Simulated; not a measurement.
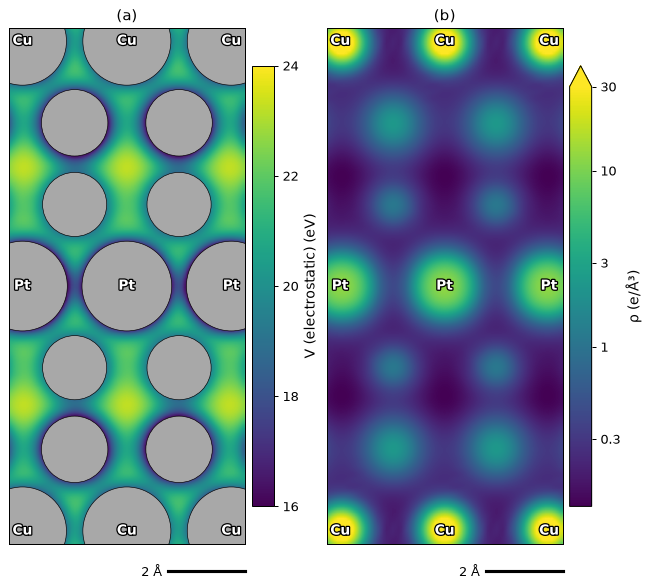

Figure 1: CuPt. (a) electrostatic potential energy of an electron; (b) valence electron density on the (100) plane of the conventional cell. Grey discs cover the atomic cores in the potential map.

Space group R-3m; a structure from a database of computed crystals, not necessarily the ambient phase; computed without spin polarisation.

Level of theory: DFT, r2SCAN, PAW with the program's default frozen-core files, scalar-relativistic; relaxation of cell and atoms.

```yaml
crystal:
  lattice:
    - [2.71893, 0.00000, 0.00000]
    - [-1.35946, 2.35466, 0.00000]
    - [0.00000, 0.00000, 12.75367]
  atoms:
    - { symbol: Cu, position: [0.00000, 0.00000, 0.00000] }
    - { symbol: Cu, position: [0.66667, 0.33333, 0.33333] }
    - { symbol: Cu, position: [0.33333, 0.66667, 0.66667] }
    - { symbol: Pt, position: [0.33333, 0.66667, 0.16667] }
    - { symbol: Pt, position: [0.00000, 0.00000, 0.50000] }
    - { symbol: Pt, position: [0.66667, 0.33333, 0.83333] }
```

Question: What do the fields say about this system?

Answer: Atoms in the plane: Cu and Pt.
Atoms just off the plane (Cu, 0.8 Å away and Pt, 0.8 Å away) can leave unmarked features too.
Cu–Cu (2.72 Å): ρ at the midpoint is about 0.22 e/Å³.
Pt–Pt (2.72 Å): ρ at the midpoint is about 0.41 e/Å³.
Between the atoms the lowest density in this plane is 0.12 e/Å³.
Outside the cores the potential energy rises away from the atoms and is highest about 1.9 Å from the nearest atoms; its zero is arbitrary.

Run time: a run of the r2SCAN relaxation behind this (2 atoms in its input) took 1.7 min of wall time on one thread of Arm Neoverse V2, with a peak memory of 0.55 GiB. Command: `dft run input.yaml --threads 1 --pin off --max-ram 3072MiB --backend cpu --events-out ev --progress --plain --runs-dir out`. The host was shared, so the time is rough. The program was a development build.
